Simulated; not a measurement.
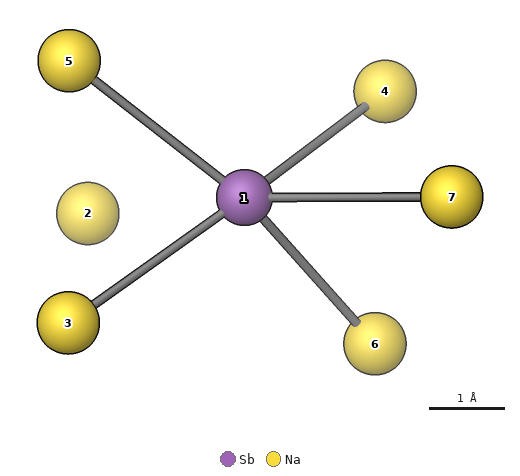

Figure 1. The input geometry (ball-and-stick view, seen at a tilt; atoms are numbered from 1 in the order of the input). Sticks mark near contacts. Bond lengths as drawn: Na–Sb 3.01 to 3.04 Å.

**Single-point calculation, with input and output: Na$_{6}$Sb (charge −1)**

The run: single-point calculation of Na$_{6}$Sb, charge −1. Method and program: RKS LC-wPBE with omega 0.1 1/bohr/def2-SVP.

The geometry comes from this level: PBE-D4/def2-SVP.

Input file
```yaml
crystal:
  periodic: [false, false, false]
  atoms:
    - {symbol: Sb, position_ang: [0.419024, 0.181316, -0.020654]}
    - {symbol: Na, position_ang: [-1.881335, -0.509665, 1.877895]}
    - {symbol: Na, position_ang: [1.418486, -1.235177, 2.440453]}
    - {symbol: Na, position_ang: [-1.590662, 1.114805, -2.092701]}
    - {symbol: Na, position_ang: [0.313003, 2.097995, 2.302050]}
    - {symbol: Na, position_ang: [-0.489214, -2.081506, -1.831665]}
    - {symbol: Na, position_ang: [1.810687, 0.432231, -2.675388]}
basis:
  gaussian: {orbitals: def2-SVP, initial_orbitals: start.molden}
total_charge: -1
hamiltonian: {xc: {name: LC-wPBE, parameters: {omega: 0.1/bohr}}}
scf: {omitted_lower_state_checks: [starts]}
output: {orbitals: {seedname: orbitals}}
```

Hardware: 4 threads of Intel Xeon, 11 GiB of memory available, shared host.

Launched with:
```bash
dft run in.yaml --threads 4 --pin off --events-out ev --progress --plain --max-ram 8704MiB
```

Log
```
Functional definition: LC-wPBE
  name "LC-wPBE"
  cite "Vydrov & Scuseria, J. Chem. Phys. 125, 234109 (2006) doi:10.1063/1.2409292"
  cite "Heyd & Scuseria, J. Chem. Phys. 120, 7274 (2004) doi:10.1063/1.1668634"
  cite "Ernzerhof & Perdew, J. Chem. Phys. 109, 3313 (1998) doi:10.1063/1.476928"
  cite "Perdew, Burke & Ernzerhof, Phys. Rev. Lett. 77, 3865 (1996) doi:10.1103/PhysRevLett.77.3865"
  parent pbe
  parameter omega = 0.4/bohr
  exchange = pbe_x_sr(omega) + exact_x_lr(omega)
  correlation = pbe_c
  with omega = 0.1/bohr from the input
these checks for a lower state are left out or cut short: starts
1366 factors; their error is unknown
138 factors; integrals over basis functions are off by at most 1.9e-6 eV
mean field evaluation 1: about -33012.8476 eV, gradient 2.4e1 eV
mean field evaluation 2: about -33013.0270 eV, gradient 5.2e-1 eV
mean field evaluation 4: about -33012.8144 eV, gradient 6.9e-2 eV
mean field -33012.81443508 eV, -1213.1985535998 hartree, gradient 3.2e-5 eV, S^2 0.000000; 0 other end points of the search recorded, 0 dependent functions left out
reference -33012.81443513 eV, -1213.1985536017 hartree; 45, 45 occupied and 71, 71 virtual orbitals, 1366 factors
Total energy: -33012.81443513 eV, -1213.1985536017 hartree
Checks for a lower state left out: starts
```

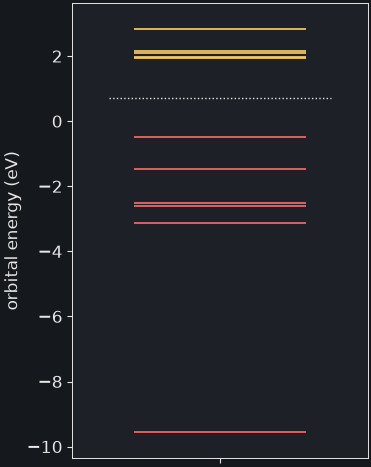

Figure 2. Orbital energies near the frontier; the dotted line parts filled from empty levels, and levels within 0.02 eV of each other stand side by side. Highest filled −0.50 eV, lowest empty 1.95 eV, 2.45 eV apart.

Results in brief

```tsv
quantity	value
outcome	converged
total energy	−33012.8144 eV
SCF solution under orbital rotations	stable
HOMO	−0.50 eV
LUMO	1.95 eV
wall time	2.8 s (CPU time 9.9 s)
peak memory	0.56 GiB
```
